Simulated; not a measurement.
# CHN with CH₃Cl: structure and interaction energy

How do CHN and CH₃Cl sit together, how strongly do they interact, and which methods get it right?

The runs use an electronic-structure code, Gaussian basis; PBE0-D4 structure, single points in def2-TZVPPD.

Levels: PBE-D4, revPBE-D4, BLYP-D4, r2SCAN-D4, B97M-V, PBE0-D4, B3LYP-D4, HSE06-D4, wB97X-V, wB97M-V, B2PLYP, Hartree-Fock, MP2, CCSD, CCSD(T). The reference is CCSD(T) extrapolated to the basis limit.

Correlated methods freeze the cores. B3LYP uses VWN-RPA correlation. B2PLYP carries no dispersion term here.

176 further runs of the same task are left out: 176 set aside as unsound or not needed. Runs told in other sessions of the task aren't counted.

**1. Where the work starts**

The pair, from a GFN2-xTB docking trial: 8 atoms, charge 0, spin multiplicity 1.

Atoms are counted from 1 here; the program's logs count them from 0.

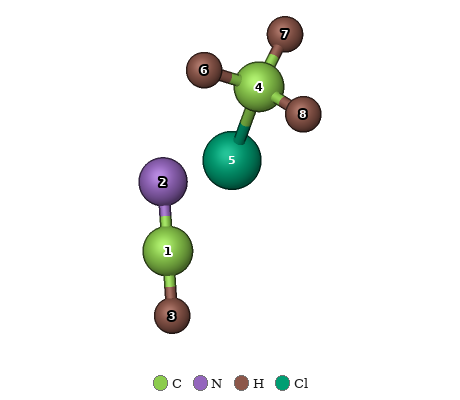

Start geometry, drawn with carbon green, nitrogen purple, hydrogen brown, chlorine teal; atoms are numbered from 1 in the order of the file.

As a file:

```xyz
8
charge 0, multiplicity 1
C    -0.0563    0.0016   -2.3951
N     0.7764    0.2758   -1.6689
H    -0.8284   -0.2501   -3.0747
C     0.1022    0.1223    1.4463
Cl   -0.8284   -1.3770    1.2504
H     1.0470    0.0042    0.9257
H     0.2572    0.2884    2.5080
H    -0.4697    0.9348    1.0085
```

Atoms 1 to 3 are fragment A (CHN), the rest fragment B (CH₃Cl).

**2. A first relaxation in a small basis**

pre/in.yaml reads:

```yaml
crystal:
  periodic: [false, false, false]
  atoms:
    - {symbol: C, position_ang: [-0.056300, 0.001600, -2.395100]}
    - {symbol: N, position_ang: [0.776400, 0.275800, -1.668900]}
    - {symbol: H, position_ang: [-0.828400, -0.250100, -3.074700]}
    - {symbol: C, position_ang: [0.102200, 0.122300, 1.446300]}
    - {symbol: Cl, position_ang: [-0.828400, -1.377000, 1.250400]}
    - {symbol: H, position_ang: [1.047000, 0.004200, 0.925700]}
    - {symbol: H, position_ang: [0.257200, 0.288400, 2.508000]}
    - {symbol: H, position_ang: [-0.469700, 0.934800, 1.008500]}
basis:
  gaussian: {orbitals: def2-SVP}
hamiltonian: {xc: pbe, dispersion: d4}
relax: {f_tol: 0.03, max_steps: 250}
```

Run with:

```console
> dft run in.yaml --threads 4 --pin off --events-out ev --progress --plain --max-ram 9574MiB
```

Output (excerpt; [...] marks lines left out):

```text
Functional definition: PBE
  name "PBE"
  cite "Perdew, Burke & Ernzerhof, Phys. Rev. Lett. 77, 3865 (1996) doi:10.1103/PhysRevLett.77.3865"
  parent pbe
[...]
915 factors; their error is unknown
[...]
mean field -16134.10809046 eV, -592.9175362333 hartree, gradient 6.0e-6 eV, S^2 0.000000; 0 other end points of the search recorded, 0 dependent functions left out
[...]
reference -16134.10812129 eV, -592.9175373661 hartree; 20, 20 occupied and 60, 60 virtual orbitals, 915 factors
relax step   1: F+E_penalty+E_count = -16134.21756664 eV  Δ(F+E_penalty+E_count) = +0.000e0 eV  max|allowed force component| = 2.681e0 eV/Å  Δτ_max = 0.0000 Å  (26 SCF iters, accepted)
[...]
Atom 0 at     0.161002    -0.214783    -2.172199 Å, force    -0.005841    -0.002308    -0.000928 eV/Å
Atom 1 at     1.066265     0.479252    -1.922481 Å, force     0.004114     0.002183     0.000364 eV/Å
Atom 2 at    -0.686244    -0.860544    -2.386251 Å, force     0.001627    -0.000086    -0.000151 eV/Å
Atom 3 at    -0.001064     0.205591     1.351406 Å, force    -0.005438    -0.002657     0.004616 eV/Å
Atom 4 at    -1.296954    -0.840734     0.677103 Å, force     0.008526     0.006834     0.004154 eV/Å
Atom 5 at     0.643925     0.546507     0.519632 Å, force    -0.002134    -0.001713     0.004323 eV/Å
Atom 6 at     0.585455    -0.384981     2.078701 Å, force    -0.004958     0.005253    -0.007623 eV/Å
Atom 7 at    -0.472385     1.069693     1.854289 Å, force     0.004104    -0.007504    -0.004755 eV/Å
Dipole moment:    -0.192340    -0.131055     0.047416 e Å
```

Wall time 12 s (4 threads of Arm Neoverse V1, shared host).

Relaxation path:

```tsv
step	energy from step 1 (eV)	largest force component (eV/Å)
1	0.0000	2.6805
2	-0.0949	1.1742
3	-0.1175	0.6819
4	-0.1182	1.5099
5	-0.1517	0.6540
6	-0.1593	0.2895
7	-0.1698	0.2553
8	-0.1703	0.1489
9	-0.1794	0.0565
10	-0.1798	0.0526
11	-0.1792	0.2009
12	-0.1802	0.2294
13	-0.1818	0.0443
14	-0.1823	0.0517
15	-0.1827	0.0395
16	-0.1829	0.0166
17	-0.1828	0.0375
18	-0.1830	0.0085
```

Distances of close pairs at the start and the end, largest changes first:

```tsv
bond	before (Å)	after (Å)	change (Å)
C1–N2	1.138	1.168	+0.029
C1–H3	1.059	1.087	+0.028
C4–Cl5	1.775	1.797	+0.021
C4–H6	1.085	1.106	+0.021
C4–H7	1.086	1.105	+0.020
C4–H8	1.086	1.105	+0.020
```

**3. Relaxation at PBE0-D4**

relax/in.yaml reads:

```yaml
crystal:
  periodic: [false, false, false]
  atoms:
    - {symbol: C, position_ang: [0.161002, -0.214783, -2.172199]}
    - {symbol: N, position_ang: [1.066265, 0.479252, -1.922481]}
    - {symbol: H, position_ang: [-0.686244, -0.860544, -2.386251]}
    - {symbol: C, position_ang: [-0.001064, 0.205591, 1.351406]}
    - {symbol: Cl, position_ang: [-1.296954, -0.840734, 0.677103]}
    - {symbol: H, position_ang: [0.643925, 0.546507, 0.519632]}
    - {symbol: H, position_ang: [0.585455, -0.384981, 2.078701]}
    - {symbol: H, position_ang: [-0.472385, 1.069693, 1.854289]}
basis:
  gaussian: {orbitals: def2-TZVP}
hamiltonian: {xc: pbe0, dispersion: d4}
relax: {f_tol: 0.005, max_steps: 200}
```

Run with:

```console
> dft run in.yaml --threads 4 --pin off --events-out ev --progress --plain --max-ram 9574MiB
```

Output (excerpt; [...] marks lines left out):

```text
Functional definition: PBE0
  name "PBE0"
  cite "Adamo & Barone, J. Chem. Phys. 110, 6158 (1999) doi:10.1063/1.478522"
[... 2 set-up lines as earlier in the session ...]
[...]
959 factors; their error is unknown
[...]
mean field -16144.02158574 eV, -593.2818504652 hartree, gradient 2.2e-5 eV, S^2 0.000000; 0 other end points of the search recorded, 0 dependent functions left out
[...]
Atom 4 at    -1.312981    -0.840916     0.742954 Å, force     0.001793     0.001597     0.001781 eV/Å
Atom 5 at     0.603831     0.519674     0.536636 Å, force     0.000568     0.000104    -0.002155 eV/Å
Atom 6 at     0.569776    -0.379846     2.082244 Å, force     0.000004    -0.001943     0.000427 eV/Å
Atom 7 at    -0.471987     1.054386     1.861724 Å, force    -0.001876     0.000644     0.000039 eV/Å
Dipole moment:    -0.206310    -0.135920     0.089468 e Å
```

It took 13 s on 4 threads of Arm Neoverse V1, shared host.

The steps of the relaxation:

```tsv
step	energy from step 1 (eV)	largest force component (eV/Å)
1	0.0000	1.9774
2	-0.0506	0.2526
3	-0.0583	0.2996
4	-0.0595	0.1463
5	-0.0604	0.1161
6	-0.0602	0.1250
7	-0.0608	0.0022
```

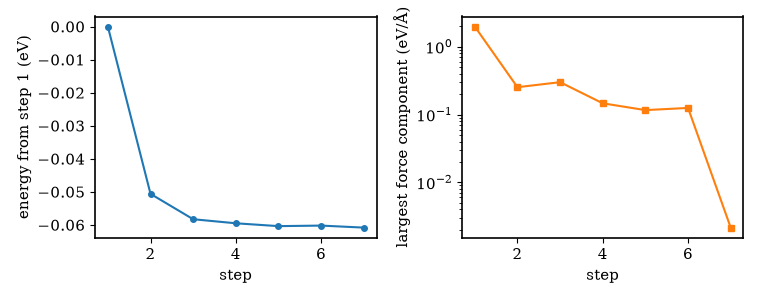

Energy and largest force along the relaxation.

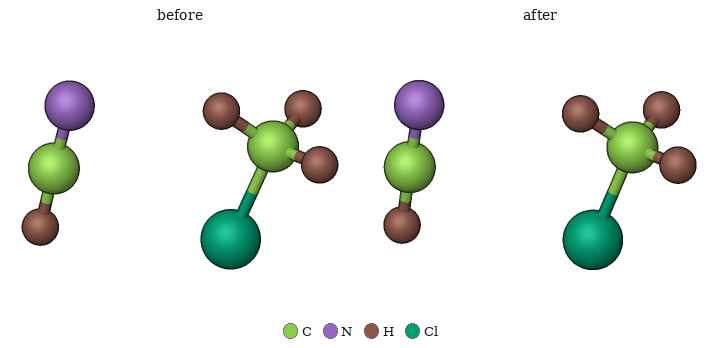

Before and after, at one scale.

Distances of close pairs at the start and the end, largest changes first:

```tsv
bond	before (Å)	after (Å)	change (Å)
C1–N2	1.168	1.146	-0.022
C4–H6	1.106	1.087	-0.019
C4–Cl5	1.797	1.778	-0.019
C4–H7	1.105	1.087	-0.018
C4–H8	1.105	1.087	-0.018
C1–H3	1.087	1.069	-0.018
```

The shortest distance between the fragments is N2–H6, 2.64 Å; measured against covalent radii the tightest is C1–Cl5, 3.37 Å.

Counterpoise needs three runs a level at this geometry: the pair (ab), and each fragment in the basis of the whole pair, with ghost atoms in place of the other (a, b).

**4. PBE-D4/def2-TZVPPD**

ab/in.yaml reads:

```yaml
crystal:
  periodic: [false, false, false]
  atoms:
    - {symbol: C, position_ang: [0.189317, -0.199516, -2.207509]}
    - {symbol: N, position_ang: [1.097923, 0.482875, -2.059425]}
    - {symbol: H, position_ang: [-0.661146, -0.835374, -2.327868]}
    - {symbol: C, position_ang: [-0.014733, 0.198718, 1.371443]}
    - {symbol: Cl, position_ang: [-1.312981, -0.840916, 0.742954]}
    - {symbol: H, position_ang: [0.603831, 0.519674, 0.536636]}
    - {symbol: H, position_ang: [0.569776, -0.379846, 2.082244]}
    - {symbol: H, position_ang: [-0.471987, 1.054386, 1.861724]}
basis:
  gaussian: {orbitals: "def2-TZVPPD.json"}
hamiltonian: {xc: pbe, dispersion: d4}
```

a/in.yaml reads:

```yaml
crystal:
  periodic: [false, false, false]
  atoms:
    - {symbol: C, position_ang: [0.189317, -0.199516, -2.207509]}
    - {symbol: N, position_ang: [1.097923, 0.482875, -2.059425]}
    - {symbol: H, position_ang: [-0.661146, -0.835374, -2.327868]}
basis:
  gaussian:
    orbitals: "def2-TZVPPD.json"
    ghost_atoms:
      - {symbol: C, position_ang: [-0.014733, 0.198718, 1.371443]}
      - {symbol: Cl, position_ang: [-1.312981, -0.840916, 0.742954]}
      - {symbol: H, position_ang: [0.603831, 0.519674, 0.536636]}
      - {symbol: H, position_ang: [0.569776, -0.379846, 2.082244]}
      - {symbol: H, position_ang: [-0.471987, 1.054386, 1.861724]}
hamiltonian: {xc: pbe, dispersion: d4}
```

b/in.yaml reads:

```yaml
crystal:
  periodic: [false, false, false]
  atoms:
    - {symbol: C, position_ang: [-0.014733, 0.198718, 1.371443]}
    - {symbol: Cl, position_ang: [-1.312981, -0.840916, 0.742954]}
    - {symbol: H, position_ang: [0.603831, 0.519674, 0.536636]}
    - {symbol: H, position_ang: [0.569776, -0.379846, 2.082244]}
    - {symbol: H, position_ang: [-0.471987, 1.054386, 1.861724]}
basis:
  gaussian:
    orbitals: "def2-TZVPPD.json"
    ghost_atoms:
      - {symbol: C, position_ang: [0.189317, -0.199516, -2.207509]}
      - {symbol: N, position_ang: [1.097923, 0.482875, -2.059425]}
      - {symbol: H, position_ang: [-0.661146, -0.835374, -2.327868]}
hamiltonian: {xc: pbe, dispersion: d4}
```

The basis file named in the input lies beside it (Basis Set Exchange, JSON).

The same command starts each run, in its folder.

Run with:

```console
> dft run in.yaml --threads 4 --pin off --events-out ev --progress --plain --max-ram 9574MiB
```

Log of ab (excerpt; [...] marks lines left out):

```text
[... 4 set-up lines as earlier in the session ...]
[...]
1087 factors; their error is unknown
[...]
mean field -16142.97546842 eV, -593.2434063627 hartree, gradient 3.1e-5 eV, S^2 0.000000; 0 other end points of the search recorded, 0 dependent functions left out
reference -16142.97552539 eV, -593.2434084563 hartree; 20, 20 occupied and 210, 210 virtual orbitals, 1087 factors
Total energy: -16143.08931856 eV, -593.2475902782 hartree
```

Output in a (excerpt; [...] marks lines left out):

```text
[... 4 set-up lines as earlier in the session ...]
[...]
1047 factors; their error is unknown
[...]
mean field -2540.11749549 eV, -93.3475962058 hartree, gradient 4.6e-5 eV, S^2 0.000000; 0 other end points of the search recorded, 0 dependent functions left out
reference -2540.11752996 eV, -93.3475974725 hartree; 7, 7 occupied and 223, 223 virtual orbitals, 1047 factors
Total energy: -2540.13605656 eV, -93.3482783125 hartree
```

Log of b (excerpt; [...] marks lines left out):

```text
[... 4 set-up lines as earlier in the session ...]
[...]
1060 factors; their error is unknown
[...]
mean field -13602.76254409 eV, -499.8923032116 hartree, gradient 4.7e-5 eV, S^2 0.000000; 0 other end points of the search recorded, 0 dependent functions left out
reference -13602.76259688 eV, -499.8923051517 hartree; 13, 13 occupied and 217, 217 virtual orbitals, 1060 factors
Total energy: -13602.81286355 eV, -499.8941524176 hartree
```

They took 1.6 s (ab), 1.1 s (a), 1.3 s (b) on 4 threads of Arm Neoverse V1, shared host.

E(ab) − E(a) − E(b) = -140 meV.

**5. r2SCAN-D4/def2-TZVPPD**

Each input of step 4 (ab, a, b) changes in the same lines:

```diff
-hamiltonian: {xc: pbe, dispersion: d4}
+hamiltonian: {xc: r2scan, dispersion: d4}
```

One command serves all of them, each in its own folder.

Run with:

```console
> dft run in.yaml --threads 4 --pin off --events-out ev --progress --plain --max-ram 9574MiB
```

Output in ab (excerpt; [...] marks lines left out):

```text
Functional definition: r2SCAN
  name "r2SCAN"
  cite "Furness, Kaplan, Ning, Perdew & Sun, J. Phys. Chem. Lett. 11, 8208 (2020) doi:10.1021/acs.jpclett.0c02405"
  cite "Furness, Kaplan, Ning, Perdew & Sun, J. Phys. Chem. Lett. 11, 9248 (2020) doi:10.1021/acs.jpclett.0c03077"
  parent r2scan
[...]
1087 factors; their error is unknown
[...]
mean field -16149.68640761 eV, -593.4900288290 hartree, gradient 3.0e-5 eV, S^2 0.000000; 0 other end points of the search recorded, 0 dependent functions left out
reference -16149.68642662 eV, -593.4900295277 hartree; 20, 20 occupied and 210, 210 virtual orbitals, 1087 factors
Total energy: -16149.71738056 eV, -593.4911670641 hartree
```

a printed (excerpt; [...] marks lines left out):

```text
[... 5 set-up lines as earlier in the session ...]
[...]
1047 factors; their error is unknown
[...]
mean field -2541.67451901 eV, -93.4048157648 hartree, gradient 3.1e-5 eV, S^2 0.000000; 0 other end points of the search recorded, 0 dependent functions left out
reference -2541.67452920 eV, -93.4048161391 hartree; 7, 7 occupied and 223, 223 virtual orbitals, 1047 factors
Total energy: -2541.67870813 eV, -93.4049697120 hartree
```

Log of b (excerpt; [...] marks lines left out):

```text
[... 5 set-up lines as earlier in the session ...]
[...]
1060 factors; their error is unknown
[...]
mean field -13607.89367288 eV, -500.0808687168 hartree, gradient 5.5e-5 eV, S^2 0.000000; 0 other end points of the search recorded, 0 dependent functions left out
reference -13607.89369131 eV, -500.0808693940 hartree; 13, 13 occupied and 217, 217 virtual orbitals, 1060 factors
Total energy: -13607.90497424 eV, -500.0812840339 hartree
```

Times: 3.5 s (ab), 1.9 s (a), 2.8 s (b) on 4 threads of Arm Neoverse V1, shared host.

Interaction energy, ab − a − b: -134 meV.

**6. PBE0-D4/def2-TZVPPD**

ab/in.yaml: that of step 5 with these lines changed.

```diff
@@ -13,2 +13,3 @@
   gaussian: {orbitals: "def2-TZVPPD.json"}
-hamiltonian: {xc: r2scan, dispersion: d4}
+hamiltonian: {xc: pbe0, dispersion: d4}
+output: {orbitals: {seedname: orbitals}}
```

a/in.yaml: that of step 5 with these lines changed.

```diff
@@ -15,2 +15,2 @@
       - {symbol: H, position_ang: [-0.471987, 1.054386, 1.861724]}
-hamiltonian: {xc: r2scan, dispersion: d4}
+hamiltonian: {xc: pbe0, dispersion: d4}
```

b/in.yaml: that of step 5 with these lines changed.

```diff
@@ -15,2 +15,2 @@
       - {symbol: H, position_ang: [-0.661146, -0.835374, -2.327868]}
-hamiltonian: {xc: r2scan, dispersion: d4}
+hamiltonian: {xc: pbe0, dispersion: d4}
```

Each run has its own folder and the same command.

Run with:

```console
> dft run in.yaml --threads 4 --pin off --events-out ev --progress --plain --max-ram 9574MiB
```

ab printed (excerpt; [...] marks lines left out):

```text
[... 5 set-up lines as earlier in the session ...]
[...]
1097 factors; their error is unknown
[...]
mean field -16144.15624767 eV, -593.2867991998 hartree, gradient 7.6e-5 eV, S^2 0.000000; 0 other end points of the search recorded, 0 dependent functions left out
reference -16144.15629004 eV, -593.2868007569 hartree; 20, 20 occupied and 210, 210 virtual orbitals, 1097 factors
Total energy: -16144.25381215 eV, -593.2903846283 hartree
```

Output in a (excerpt; [...] marks lines left out):

```text
[... 5 set-up lines as earlier in the session ...]
[...]
1047 factors; their error is unknown
[...]
mean field -2540.07503108 eV, -93.3460356674 hartree, gradient 6.3e-5 eV, S^2 0.000000; 0 other end points of the search recorded, 0 dependent functions left out
reference -2540.07505602 eV, -93.3460365840 hartree; 7, 7 occupied and 223, 223 virtual orbitals, 1047 factors
Total energy: -2540.09007255 eV, -93.3465884313 hartree
```

Log of b (excerpt; [...] marks lines left out):

```text
[... 5 set-up lines as earlier in the session ...]
[...]
1070 factors; their error is unknown
[...]
mean field -13603.98396483 eV, -499.9371895961 hartree, gradient 4.2e-5 eV, S^2 0.000000; 0 other end points of the search recorded, 0 dependent functions left out
reference -13603.98400325 eV, -499.9371910081 hartree; 13, 13 occupied and 217, 217 virtual orbitals, 1070 factors
Total energy: -13604.02503823 eV, -499.9386990155 hartree
```

Wall times: 2.1 s (ab), 1.1 s (a), 1.6 s (b) on 4 threads of Arm Neoverse V1, shared host.

Interaction energy, ab − a − b: -139 meV.

Fields of ab:

Orbitals, density, ELF and potential are computed afterwards from the orbital file.

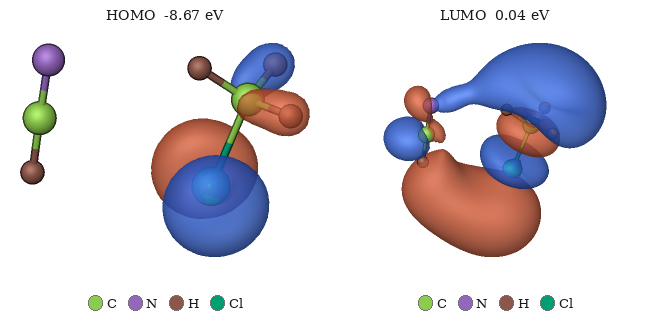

Frontier orbitals at PBE0-D4/def2-TZVPPD; each surface holds 70 % of the orbital's density, blue and red mark the sign.

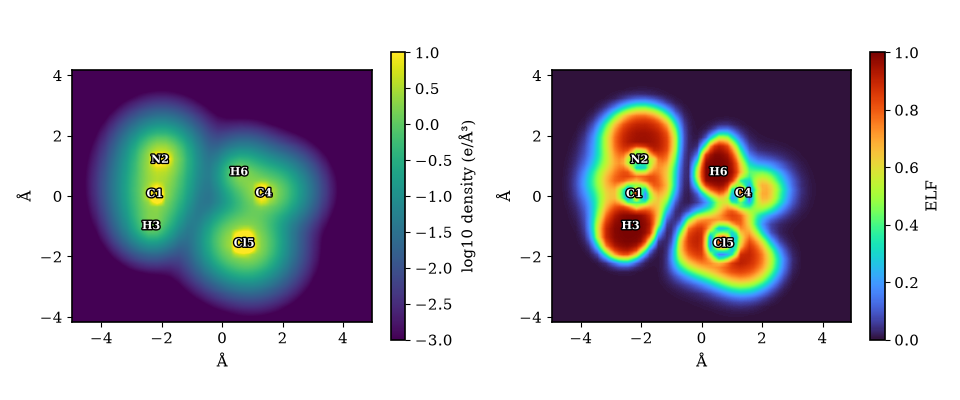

Density (left) and ELF (right) in a plane through or near 6 of the atoms.

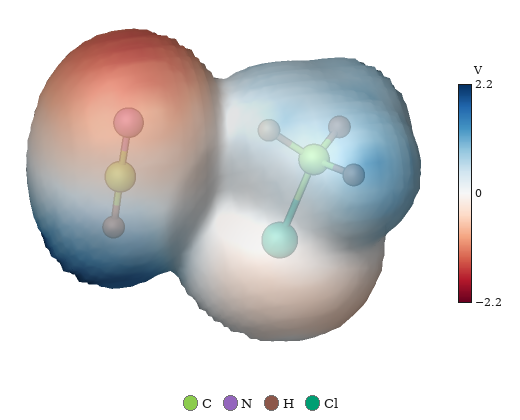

Electrostatic potential on the surface of density 0.002 e/bohr³; red is low, blue high. It runs from -1.39 V near N2 to 2.20 V near H3.

**7. B3LYP-D4/def2-TZVPPD**

ab/in.yaml: that of step 6 with these lines changed.

```diff
@@ -13,3 +13,2 @@
   gaussian: {orbitals: "def2-TZVPPD.json"}
-hamiltonian: {xc: pbe0, dispersion: d4}
-output: {orbitals: {seedname: orbitals}}
+hamiltonian: {xc: {name: B3LYP}, dispersion: d4}
```

a/in.yaml: that of step 6 with these lines changed.

```diff
@@ -15,2 +15,2 @@
       - {symbol: H, position_ang: [-0.471987, 1.054386, 1.861724]}
-hamiltonian: {xc: pbe0, dispersion: d4}
+hamiltonian: {xc: {name: B3LYP}, dispersion: d4}
```

b/in.yaml: that of step 6 with these lines changed.

```diff
@@ -15,2 +15,2 @@
       - {symbol: H, position_ang: [-0.661146, -0.835374, -2.327868]}
-hamiltonian: {xc: pbe0, dispersion: d4}
+hamiltonian: {xc: {name: B3LYP}, dispersion: d4}
```

The same command starts each run, in its folder.

Run with:

```console
> dft run in.yaml --threads 4 --pin off --events-out ev --progress --plain --max-ram 9574MiB
```

Output in ab (excerpt; [...] marks lines left out):

```text
Functional definition: B3LYP
  name "B3LYP"
  cite "Stephens, Devlin, Chabalowski & Frisch, J. Phys. Chem. 98, 11623 (1994) doi:10.1021/j100096a001"
  cite "Becke, Phys. Rev. A 38, 3098 (1988) doi:10.1103/PhysRevA.38.3098"
  cite "Lee, Yang & Parr, Phys. Rev. B 37, 785 (1988) doi:10.1103/PhysRevB.37.785"
  cite "Vosko, Wilk & Nusair, Can. J. Phys. 58, 1200 (1980) doi:10.1139/p80-159"
[...]
1097 factors; their error is unknown
[...]
mean field -16153.42322203 eV, -593.6273542263 hartree, gradient 3.7e-5 eV, S^2 0.000000; 0 other end points of the search recorded, 0 dependent functions left out
reference -16153.42351027 eV, -593.6273648188 hartree; 20, 20 occupied and 210, 210 virtual orbitals, 1097 factors
Total energy: -16153.60361379 eV, -593.6339835010 hartree
```

Output in a (excerpt; [...] marks lines left out):

```text
[... 6 set-up lines as earlier in the session ...]
[...]
1047 factors; their error is unknown
[...]
mean field -2543.31197250 eV, -93.4649910708 hartree, gradient 1.3e-5 eV, S^2 0.000000; 0 other end points of the search recorded, 0 dependent functions left out
reference -2543.31216565 eV, -93.4649981689 hartree; 7, 7 occupied and 223, 223 virtual orbitals, 1047 factors
Total energy: -2543.34218678 eV, -93.4661014248 hartree
```

b printed (excerpt; [...] marks lines left out):

```text
[... 6 set-up lines as earlier in the session ...]
[...]
1070 factors; their error is unknown
[...]
mean field -13610.04639433 eV, -500.1599797710 hartree, gradient 3.5e-5 eV, S^2 0.000000; 0 other end points of the search recorded, 0 dependent functions left out
reference -13610.04663701 eV, -500.1599886893 hartree; 13, 13 occupied and 217, 217 virtual orbitals, 1070 factors
Total energy: -13610.12843215 eV, -500.1629946050 hartree
```

They took 2.1 s (ab), 1.4 s (a), 1.8 s (b) on 4 threads of Arm Neoverse V1, shared host.

Interaction energy, ab − a − b: -133 meV.

(Continued in part 2 of 4.)
